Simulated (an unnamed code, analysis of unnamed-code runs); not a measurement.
**Al-H pair in alpha-quartz: local vibrational mode, LDA**

Aim: the local vibrational mode of the Al-H pair in alpha-quartz, to be set beside the measurement. Set-up: LDA, 72-site cell, LDA lattice, 420 eV, k: the single point 1/4 1/4 1/4. The model is a cell of 72 host atoms with Al put on another atom's site and H put in between. The frequencies come from force constants among the defect atom and its neighbours, with the masses of the isotopes named. A local or semilocal functional is the cheapest first rung.

**The experiment.** O-H stretch, 1H: 3378 cm⁻¹ at 300 K, by diffuse reflectance FTIR (“Structural evolution of water and hydroxyl groups during thermal, mechanical and chemical treatment of high purity natural quartz”, 2020, pmc:9055915). O-H stretch, 1H: 3313 cm⁻¹ at 300 K, by diffuse reflectance FTIR (“Structural evolution of water and hydroxyl groups during thermal, mechanical and chemical treatment of high purity natural quartz”, 2020, pmc:9055915). The runs below try to reproduce this.

Main program and level: unnamed code; plane-wave PAW DFT, LDA; relaxation of all atoms of a defect supercell.

**1. The starting structure**

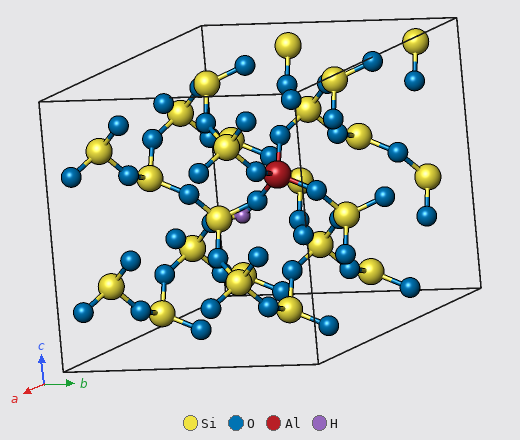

Start, viewed slightly off an axis; silicon yellow, oxygen blue, aluminium red, hydrogen purple. Bonds to atoms that aren't drawn are left out.

The cell holds 73 atoms: 23 Si, 48 O, 1 Al and 1 H. Its edges and angles: a = 9.736 Å, b = 9.736 Å, c = 10.733 Å, α = 90.0°, β = 90.0°, γ = 120.0°. It derives from SiO2 (space group P3_221). Nearest the centre at fractional (0.218, 0.159, 0.413): O4 at 0.31 Å, H73 at 1.29 Å, Al12 at 1.30 Å, Si1 at 1.84 Å, O16 at 2.37 Å, O15 at 2.38 Å, O9 at 2.40 Å, O27 at 2.68 Å.

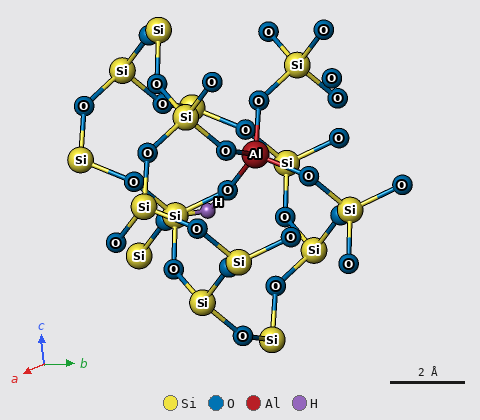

The atoms within 5 Å of the centre. Bonds to atoms that aren't drawn are left out.

The host's primitive cell comes from a first run (plane-wave PAW DFT, LDA; relaxation of the host's cell and atoms): vectors of 4.868, 4.868 and 5.367 Å. That is 12.24 Å³ an atom, 2.7 % under the diffraction cell's volume. The supercell is built on it.

**2. Relaxation, charge 0**

Every later number rests on the structure around the defect, so the atoms are relaxed at the host's lattice first.

Contents of relax/input.yaml:

```yaml
relax:
  f_tol: 0.01
  max_steps: 80
  random_displacement: { amplitude: 0.02, seed: 918 }
crystal:
  lattice:
    - [9.73644236, 0.0, 0.0]
    - [-4.86822118, 8.43200643, 0.0]
    - [0.0, 0.0, 10.7331742]
  atoms:
    - { symbol: Si, position: [0.232486098, 0.0, 0.333333333] }
    - { symbol: Si, position: [0.0, 0.232486098, 0.166666667] }
    - { symbol: Si, position: [0.267513902, 0.267513902, 0.0] }
    - { symbol: O, position: [0.205619306, 0.137876189, 0.389540306] }
    - { symbol: O, position: [0.362123811, 0.067743118, 0.222873639] }
    - { symbol: O, position: [0.432256882, 0.294380694, 0.056206973] }
    - { symbol: O, position: [0.137876189, 0.205619306, 0.110459694] }
    - { symbol: O, position: [0.067743118, 0.362123811, 0.277126361] }
    - { symbol: O, position: [0.294380694, 0.432256882, 0.443793027] }
    - { symbol: Si, position: [0.232486098, 0.0, 0.833333333] }
    - { symbol: Si, position: [0.0, 0.232486098, 0.666666667] }
    - { symbol: Al, position: [0.267513902, 0.267513902, 0.5] }
    - { symbol: O, position: [0.205619306, 0.137876189, 0.889540306] }
    - { symbol: O, position: [0.362123811, 0.067743118, 0.722873639] }
    - { symbol: O, position: [0.432256882, 0.294380694, 0.556206973] }
    - { symbol: O, position: [0.137876189, 0.205619306, 0.610459694] }
    - { symbol: O, position: [0.067743118, 0.362123811, 0.777126361] }
    - { symbol: O, position: [0.294380694, 0.432256882, 0.943793027] }
    - { symbol: Si, position: [0.232486098, 0.5, 0.333333333] }
    - { symbol: Si, position: [0.0, 0.732486098, 0.166666667] }
    - { symbol: Si, position: [0.267513902, 0.767513902, 0.0] }
    - { symbol: O, position: [0.205619306, 0.637876189, 0.389540306] }
    - { symbol: O, position: [0.362123811, 0.567743118, 0.222873639] }
    - { symbol: O, position: [0.432256882, 0.794380694, 0.056206973] }
    - { symbol: O, position: [0.137876189, 0.705619306, 0.110459694] }
    - { symbol: O, position: [0.067743118, 0.862123811, 0.277126361] }
    - { symbol: O, position: [0.294380694, 0.932256882, 0.443793027] }
    - { symbol: Si, position: [0.232486098, 0.5, 0.833333333] }
    - { symbol: Si, position: [0.0, 0.732486098, 0.666666667] }
    - { symbol: Si, position: [0.267513902, 0.767513902, 0.5] }
    - { symbol: O, position: [0.205619306, 0.637876189, 0.889540306] }
    - { symbol: O, position: [0.362123811, 0.567743118, 0.722873639] }
    - { symbol: O, position: [0.432256882, 0.794380694, 0.556206973] }
    - { symbol: O, position: [0.137876189, 0.705619306, 0.610459694] }
    - { symbol: O, position: [0.067743118, 0.862123811, 0.777126361] }
    - { symbol: O, position: [0.294380694, 0.932256882, 0.943793027] }
    - { symbol: Si, position: [0.732486098, 0.0, 0.333333333] }
    - { symbol: Si, position: [0.5, 0.232486098, 0.166666667] }
    - { symbol: Si, position: [0.767513902, 0.267513902, 0.0] }
    - { symbol: O, position: [0.705619306, 0.137876189, 0.389540306] }
    - { symbol: O, position: [0.862123811, 0.067743118, 0.222873639] }
    - { symbol: O, position: [0.932256882, 0.294380694, 0.056206973] }
    - { symbol: O, position: [0.637876189, 0.205619306, 0.110459694] }
    - { symbol: O, position: [0.567743118, 0.362123811, 0.277126361] }
    - { symbol: O, position: [0.794380694, 0.432256882, 0.443793027] }
    - { symbol: Si, position: [0.732486098, 0.0, 0.833333333] }
    - { symbol: Si, position: [0.5, 0.232486098, 0.666666667] }
    - { symbol: Si, position: [0.767513902, 0.267513902, 0.5] }
    - { symbol: O, position: [0.705619306, 0.137876189, 0.889540306] }
    - { symbol: O, position: [0.862123811, 0.067743118, 0.722873639] }
    - { symbol: O, position: [0.932256882, 0.294380694, 0.556206973] }
    - { symbol: O, position: [0.637876189, 0.205619306, 0.610459694] }
    - { symbol: O, position: [0.567743118, 0.362123811, 0.777126361] }
    - { symbol: O, position: [0.794380694, 0.432256882, 0.943793027] }
    - { symbol: Si, position: [0.732486098, 0.5, 0.333333333] }
    - { symbol: Si, position: [0.5, 0.732486098, 0.166666667] }
    - { symbol: Si, position: [0.767513902, 0.767513902, 0.0] }
    - { symbol: O, position: [0.705619306, 0.637876189, 0.389540306] }
    - { symbol: O, position: [0.862123811, 0.567743118, 0.222873639] }
    - { symbol: O, position: [0.932256882, 0.794380694, 0.056206973] }
    - { symbol: O, position: [0.637876189, 0.705619306, 0.110459694] }
    - { symbol: O, position: [0.567743118, 0.862123811, 0.277126361] }
    - { symbol: O, position: [0.794380694, 0.932256882, 0.443793027] }
    - { symbol: Si, position: [0.732486098, 0.5, 0.833333333] }
    - { symbol: Si, position: [0.5, 0.732486098, 0.666666667] }
    - { symbol: Si, position: [0.767513902, 0.767513902, 0.5] }
    - { symbol: O, position: [0.705619306, 0.637876189, 0.889540306] }
    - { symbol: O, position: [0.862123811, 0.567743118, 0.722873639] }
    - { symbol: O, position: [0.932256882, 0.794380694, 0.556206973] }
    - { symbol: O, position: [0.637876189, 0.705619306, 0.610459694] }
    - { symbol: O, position: [0.567743118, 0.862123811, 0.777126361] }
    - { symbol: O, position: [0.794380694, 0.932256882, 0.943793027] }
    - { symbol: H, position: [0.170942, 0.053162, 0.326978] }
basis:
  ecutwfc: 420
  xc_grid: 2
hamiltonian:
  xc: lda
kpoints:
  mp_grid: { grid: [1, 1, 1], shift: [0.25, 0.25, 0.25] }
scf:
  occupations: { method: fermi_dirac, width: 0.01 }
  max_iter: 120
output:
  forces: true
checkpoint:
  write: "../relax.run"
  compress: false
  write_wavefunctions: true
  write_every: 100000
```

Run with:

```bash
> dft run input.yaml --threads 2 --pin off --max-ram 3768MiB --backend cpu --events-out ev --progress --plain --runs-dir out
```

Numbers of over 12 decimals in the logs are rounded to 6 here.

Output:

```text
[... repeated set-up lines and file paths are left out, and long positions are rounded to six places ...]
Engine: dft, x86_64-unknown-linux-gnu
Pseudopotentials: kind: paw
Pseudopotential: Si, paw, valence charge 4, recommended cutoff 420 eV (normal), Si.paw
Pseudopotential: O, paw, valence charge 6, recommended cutoff 420 eV (normal), O.paw
Pseudopotential: Al, paw, valence charge 3, recommended cutoff 420 eV (normal), Al.paw
Pseudopotential: H, paw, valence charge 1, recommended cutoff 420 eV (normal), H.paw
Functional definition: SPW92
  exchange = slater_x
  correlation = pw_c
Crystal: 73 atoms, lattice volume = 881.169 Å³
Basis set: ecut = 420 eV, 17231 PW (Γ), exchange–correlation on 144×144×144 points (8 copies of the dense FFT grid, shifted against one another)
Bands: 265, of which v1, the nominal top of the filled ones, is band 192 counted from 1 (191 counted from 0)
Symmetry: 1 space group operations
k-points: 1
Non-local potential: Si, projectors of the file, l = 0: 2, l = 1: 2, l = 2: 2
Non-local potential: O, projectors of the file, l = 0: 2, l = 1: 2, l = 2: 1
Non-local potential: Al, projectors of the file, l = 0: 2, l = 1: 2, l = 2: 1
Non-local potential: H, projectors of the file, l = 0: 2, l = 1: 1
PAW form: soft (Blöchl's): semilocal exchange-correlation on the pseudo side does not see the compensation charge
PAW frozen core: Si, regenerated for the run's functional, and the local potential with it (the file was generated under x = pbe(κ = 0.804, μ = 0.219515), c = pbe(β = 0.066725))
PAW frozen core: O, regenerated for the run's functional, and the local potential with it (the file was generated under x = pbe(κ = 0.804, μ = 0.219515), c = pbe(β = 0.066725))
PAW frozen core: Al, regenerated for the run's functional, and the local potential with it (the file was generated under x = pbe(κ = 0.804, μ = 0.219515), c = pbe(β = 0.066725))
PAW one-centre angular grid: Si, 110 points (default); XC on 64 Gauss nodes
PAW one-centre angular grid: O, 110 points (default); XC on 64 Gauss nodes
PAW one-centre angular grid: Al, 110 points (default); XC on 64 Gauss nodes
PAW one-centre angular grid: H, 110 points (default); XC on 64 Gauss nodes
Initial density: superposition of atomic densities (neutral atoms: chi_scale 0, normalization atom), corrected by the library's trained network
Initial wavefunctions: pseudopotential atomic-orbital guess
Functional: x = slater, c = lda
SCF iter   1: F=—  HF=-41253.128368 eV  |F-HF|=—  |Δ(HF+E_count)|=         —  Δρ=1.65e-2  dr2=2.35e0  ethr=1.77e-3  ⟨swp⟩=7.0  Hψ=1288  notcnv=0  defer=34
preconditioner: auto → Resta (q_TF=auto, 2.376 Å⁻¹)  ε∞=3.2  [insulator: Δε(μ)=4.818 eV  Ē_g=16.592 eV  σ=0.010 eV  W_gap=1.00  n_scr=212 (ndim 8)  ℏωp=24.5 eV  f_vac=0.098  D(μ)=0.00/eV (n_scr^D=0)  ε∞_Penn≈3.2]
SCF iter   2: F=—  HF=-41252.410534 eV  |F-HF|=—  |Δ(HF+E_count)|=   7.18e-1  Δρ=5.36e-3  dr2=1.91e-1  ethr=6.12e-4  ⟨swp⟩=3.0  Hψ=503  notcnv=0  defer=68
SCF iter   3: F=—  HF=-41252.345668 eV  |F-HF|=—  |Δ(HF+E_count)|=   6.49e-2  Δρ=2.25e-3  dr2=4.81e-2  ethr=4.99e-5  ⟨swp⟩=3.0  Hψ=399  notcnv=0  defer=68
SCF iter   4: F=—  HF=-41252.327148 eV  |F-HF|=—  |Δ(HF+E_count)|=   1.85e-2  Δρ=5.37e-4  dr2=2.81e-3  ethr=1.25e-5  ⟨swp⟩=4.0  Hψ=404  notcnv=0  defer=68
SCF iter   5: F=—  HF=-41252.326718 eV  |F-HF|=—  |Δ(HF+E_count)|=   4.29e-4  Δρ=3.88e-4  dr2=1.04e-3  ethr=7.32e-7  ⟨swp⟩=3.0  Hψ=503  notcnv=0  defer=68
SCF iter   6: F=—  HF=-41252.326359 eV  |F-HF|=—  |Δ(HF+E_count)|=   3.59e-4  Δρ=7.95e-5  dr2=5.20e-5  ethr=2.70e-7  ⟨swp⟩=2.0  Hψ=390  notcnv=0  defer=68
SCF iter   7: F=—  HF=-41252.326358 eV  |F-HF|=—  |Δ(HF+E_count)|=   8.74e-7  Δρ=2.65e-5  dr2=5.27e-6  ethr=1.35e-8  ⟨swp⟩=2.0  Hψ=388  notcnv=0  defer=68
SCF iter   8: F=-41252.326357 eV  HF=-41252.326358 eV  |F-HF|=3.16e-7  |Δ(HF+E_count)|=   6.86e-7  Δρ=1.02e-5  dr2=7.21e-7  ethr=6.51e-10  ⟨swp⟩=5.0  Hψ=846  notcnv=0
SCF 1 converged in 8 iterations: F = -41252.326357 eV  dr2 = 7.21e-7
  greatest PAW one-centre occupation: 0.873 electrons in one spin orbital (limit 2), on the O atom at site 3 (counted from 0), in its partial waves of l = 0
relax step   1: F+E_penalty+E_count = -41252.32635725 eV  Δ(F+E_penalty+E_count) = +0.000e0 eV  max|allowed force component| = 3.441e1 eV/Å  Δτ_max = 0.0000 Å  (8 SCF iters, dr2 threshold 2.50e-6 eV, accepted)
[... the SCF cycles and remarks between the steps are left out from here to the last step ...]
relax step   2: F+E_penalty+E_count = -41258.47282369 eV  Δ(F+E_penalty+E_count) = -6.146e0 eV  max|allowed force component| = 1.633e1 eV/Å  Δτ_max = 0.1574 Å  (6 SCF iters, dr2 threshold 1.00e-4 eV, accepted)
relax step   3: F+E_penalty+E_count = -41262.05507889 eV  Δ(F+E_penalty+E_count) = -3.582e0 eV  max|allowed force component| = 7.882e0 eV/Å  Δτ_max = 0.1993 Å  (6 SCF iters, dr2 threshold 1.00e-4 eV, accepted)
relax step   4: F+E_penalty+E_count = -41263.61700026 eV  Δ(F+E_penalty+E_count) = -1.562e0 eV  max|allowed force component| = 3.501e0 eV/Å  Δτ_max = 0.1948 Å  (5 SCF iters, dr2 threshold 1.00e-4 eV, accepted)
relax step   5: F+E_penalty+E_count = -41264.30519144 eV  Δ(F+E_penalty+E_count) = -6.882e-1 eV  max|allowed force component| = 1.729e0 eV/Å  Δτ_max = 0.1992 Å  (5 SCF iters, dr2 threshold 1.00e-4 eV, accepted)
relax step   6: F+E_penalty+E_count = -41264.63574737 eV  Δ(F+E_penalty+E_count) = -3.306e-1 eV  max|allowed force component| = 1.244e0 eV/Å  Δτ_max = 0.2000 Å  (5 SCF iters, dr2 threshold 1.00e-4 eV, accepted)
relax step   7: F+E_penalty+E_count = -41264.87186878 eV  Δ(F+E_penalty+E_count) = -2.361e-1 eV  max|allowed force component| = 9.047e-1 eV/Å  Δτ_max = 0.1946 Å  (5 SCF iters, dr2 threshold 1.00e-4 eV, accepted)
relax step   8: F+E_penalty+E_count = -41264.98704445 eV  Δ(F+E_penalty+E_count) = -1.152e-1 eV  max|allowed force component| = 3.159e-1 eV/Å  Δτ_max = 0.2000 Å  (5 SCF iters, dr2 threshold 1.00e-4 eV, accepted)
relax step   9: F+E_penalty+E_count = -41265.02876930 eV  Δ(F+E_penalty+E_count) = -4.172e-2 eV  max|allowed force component| = 2.284e-1 eV/Å  Δτ_max = 0.2000 Å  (6 SCF iters, dr2 threshold 1.22e-5 eV, accepted)
relax step  10: F+E_penalty+E_count = -41265.03409199 eV  Δ(F+E_penalty+E_count) = -5.323e-3 eV  max|allowed force component| = 3.633e-1 eV/Å  Δτ_max = 0.2000 Å  (6 SCF iters, dr2 threshold 6.36e-6 eV, accepted)
relax step  11: F+E_penalty+E_count = -41265.04014659 eV  Δ(F+E_penalty+E_count) = -6.055e-3 eV  max|allowed force component| = 2.882e-1 eV/Å  Δτ_max = 0.0304 Å  (4 SCF iters, dr2 threshold 6.90e-5 eV, accepted)
relax step  12: F+E_penalty+E_count = -41265.04197191 eV  Δ(F+E_penalty+E_count) = -1.825e-3 eV  max|allowed force component| = 3.835e-2 eV/Å  Δτ_max = 0.0095 Å  (4 SCF iters, dr2 threshold 5.23e-5 eV, accepted)
relax step  13: F+E_penalty+E_count = -41265.04197245 eV  Δ(F+E_penalty+E_count) = -5.380e-7 eV  max|allowed force component| = 3.810e-2 eV/Å  Δτ_max = 0.0000 Å  (4 SCF iters, accepted)
relax step  14: F+E_penalty+E_count = -41265.04448920 eV  Δ(F+E_penalty+E_count) = -2.517e-3 eV  max|allowed force component| = 4.294e-2 eV/Å  Δτ_max = 0.0771 Å  (8 SCF iters, accepted)
relax step  15: F+E_penalty+E_count = -41265.05242430 eV  Δ(F+E_penalty+E_count) = -7.935e-3 eV  max|allowed force component| = 2.795e-1 eV/Å  Δτ_max = 0.1951 Å  (7 SCF iters, dr2 threshold 1.82e-6 eV, accepted)
relax step  16: F+E_penalty+E_count = -41265.06510753 eV  Δ(F+E_penalty+E_count) = -1.268e-2 eV  max|allowed force component| = 5.489e-1 eV/Å  Δτ_max = 0.1942 Å  (5 SCF iters, dr2 threshold 7.81e-5 eV, accepted)
relax step  17: F+E_penalty+E_count = -41265.08145763 eV  Δ(F+E_penalty+E_count) = -1.635e-2 eV  max|allowed force component| = 5.109e-1 eV/Å  Δτ_max = 0.1143 Å  (5 SCF iters, dr2 threshold 1.00e-4 eV, accepted)
relax step  18: F+E_penalty+E_count = -41265.12633311 eV  Δ(F+E_penalty+E_count) = -4.488e-2 eV  max|allowed force component| = 1.408e-1 eV/Å  Δτ_max = 0.1368 Å  (6 SCF iters, dr2 threshold 1.00e-4 eV, accepted)
relax step  19: F+E_penalty+E_count = -41265.13021513 eV  Δ(F+E_penalty+E_count) = -3.882e-3 eV  max|allowed force component| = 1.360e-1 eV/Å  Δτ_max = 0.0552 Å  (7 SCF iters, dr2 threshold 1.51e-6 eV, accepted)
relax step  20: F+E_penalty+E_count = -41265.13434407 eV  Δ(F+E_penalty+E_count) = -4.129e-3 eV  max|allowed force component| = 4.425e-2 eV/Å  Δτ_max = 0.0198 Å  (6 SCF iters, dr2 threshold 1.40e-6 eV, accepted)
relax step  21: F+E_penalty+E_count = -41265.13511788 eV  Δ(F+E_penalty+E_count) = -7.738e-4 eV  max|allowed force component| = 1.868e-2 eV/Å  Δτ_max = 0.0133 Å  (6 SCF iters, dr2 threshold 2.07e-7 eV, accepted)
relax step  22: F+E_penalty+E_count = -41265.13519229 eV  Δ(F+E_penalty+E_count) = -7.441e-5 eV  max|allowed force component| = 2.683e-2 eV/Å  Δτ_max = 0.0059 Å  (6 SCF iters, accepted)
relax step  23: F+E_penalty+E_count = -41265.13524325 eV  Δ(F+E_penalty+E_count) = -5.096e-5 eV  max|allowed force component| = 5.446e-3 eV/Å  Δτ_max = 0.0036 Å  (5 SCF iters, dr2 threshold 1.28e-7 eV, accepted)
iter 1 solved again at ethr=1.02e-11 eV; its pass at ethr=3.10e-3 eV (dr2=3.93e-8 eV) is discarded
SCF iter   1: F=—  HF=-41265.135243 eV  |F-HF|=—  |Δ(HF+E_count)|=         —  Δρ=2.22e-6  dr2=3.94e-8  ethr=1.02e-11  ⟨swp⟩=1.0  Hψ=736  notcnv=0  defer=69
SCF iter   2: F=-41265.135243 eV  HF=-41265.135243 eV  |F-HF|=1.69e-9  |Δ(HF+E_count)|=   5.06e-9  Δρ=8.92e-7  dr2=1.04e-8  ethr=1.02e-11  ⟨swp⟩=4.0  Hψ=717  notcnv=0
SCF 24 converged in 2 iterations: F = -41265.135243 eV  dr2 = 1.04e-8
relax step  24: F+E_penalty+E_count = -41265.13524326 eV  Δ(F+E_penalty+E_count) = -1.012e-8 eV  max|allowed force component| = 5.435e-3 eV/Å  Δτ_max = 0.0000 Å  (2 SCF iters, accepted)
NSCF: frozen V_eff on 1 k-points
the band table was solved once a step of the walk had ended and its energy, with any forces and stress, was formed, with the checks that follow a solve (1301 applications of the Hamiltonian). They found nothing against the state; [...]
SCF converged after 2 iterations
Free energy (F): -41265.135243 eV
Harris-Foulkes:  -41265.135243 eV  (|F-HF|=1.69e-9)
Internal energy: -41265.135243 eV  (E = F + TS)
E sigma→0 (E₀):  -41265.135243 eV
Fermi energy:    5.866747 eV
--- Per-component energies (eV) ---
  E_band       = -1636.389913
  E_kinetic    = 9611.593040
  E_local      = -23022.342513  (includes V_loc(G=0)·N_el)
  E_nonlocal   = 3002.459640
  E_hartree    = 8159.744729
  E_xc         = -4816.999760
  E_vxc        = -5638.828301  (∫ρ·V_xc dr)
  E_paw        = -18750.086939  (= ΣΔE_a)
  E_vpaw       = -1908.886077  (= ΣTr[D̂ρ^β])
  E_aug_tail   = 0.126059  (compensation charges beyond the density's cutoff)
  E_ewald      = -15456.277053
  E_core_change = 6.647554  (= ΣΔE_core)
  E_smearing   = -0.000000  (= −TS)
  E_closure    = 0.000000  (closes the sum)
  Σ components = -41265.135243   (vs F -41265.135243, Δ=0.00e0)
--- Forces (eV/Å), atoms counted from 1 ---
  atom   1  Si    -0.00426874     0.00004619     0.00271078
  atom   2  Si     0.00221815    -0.00293585     0.00133644
  [... 1 atom left out ...]
  atom   4  O     -0.00500257     0.00062918     0.00354368
  atom   5  O      0.00176539     0.00223807    -0.00328662
  [... 3 atoms left out ...]
  atom   9  O     -0.00058833    -0.00230783    -0.00032623
  [... 2 atoms left out ...]
  atom  12  Al     0.00047548     0.00113874    -0.00131330
  [... 2 atoms left out ...]
  atom  15  O      0.00232859     0.00017940     0.00227735
  atom  16  O     -0.00278285     0.00033351    -0.00028686
  [... 9 atoms left out ...]
  atom  26  O     -0.00132088    -0.00253651    -0.00179644
  atom  27  O      0.00140072     0.00153589     0.00079713
  [... 45 atoms left out ...]
  atom  73  H      0.00285248     0.00027338    -0.00295692
  max |Σ_I F_I| component: 2.02e-5 eV/Å
--- Band table (eV) ---
  k-point 0: bands = ["-16.9520", "-16.5832", "-16.4331", "-16.4225", [... 257 left out ...] "14.2147", "14.2503", "14.2979", "14.3382"]
--- Relaxed structure (24 steps of the walk, 24 accepted, 0 SCFs on fresh bases) ---
  F+E_penalty+E_count = -41265.13524326 eV   max|allowed force component| = 5.435e-3 eV/Å
  atoms:
    - { symbol: Si, position: [0.219942, -0.012263, 0.331973] }
    - { symbol: Si, position: [0.000670, 0.240535, 0.160954] }
    [... 1 atom left out ...]
    - { symbol: O, position: [0.160256, 0.106331, 0.395281] }
    - { symbol: O, position: [0.352072, 0.079008, 0.228456] }
    [... 3 atoms left out ...]
    - { symbol: O, position: [0.299835, 0.439486, 0.435754] }
    [... 2 atoms left out ...]
    - { symbol: Al, position: [0.273035, 0.273051, 0.507344] }
    [... 2 atoms left out ...]
    - { symbol: O, position: [0.443667, 0.273409, 0.540196] }
    - { symbol: O, position: [0.142131, 0.204893, 0.628058] }
    [... 9 atoms left out ...]
    - { symbol: O, position: [0.060839, 0.849151, 0.271830] }
    - { symbol: O, position: [0.287570, 0.930014, 0.443485] }
    [... 45 atoms left out ...]
    - { symbol: H, position: [0.041733, 0.049393, 0.410692] }
```

It took 3.9 min on 2 threads of Intel Xeon Platinum 8488C (Sapphire Rapids), shared host; peak memory 1.5 GiB.

(Part 1 of 2 ends here.)

[Logs are printed without paths, hosts, clocks, repeated set-up lines and the standing remarks that a program may print on its own settings, such as how far it seeks lower states.]

[Hosts, paths, dates, database ids (printed as entryN), source tags and the programs' standing remarks are cut or masked in the printed files.]

[For some hosts the program warned that the k-mesh of the response run may be too coarse for force constants and the static dielectric constant; such warnings are not shown here.]
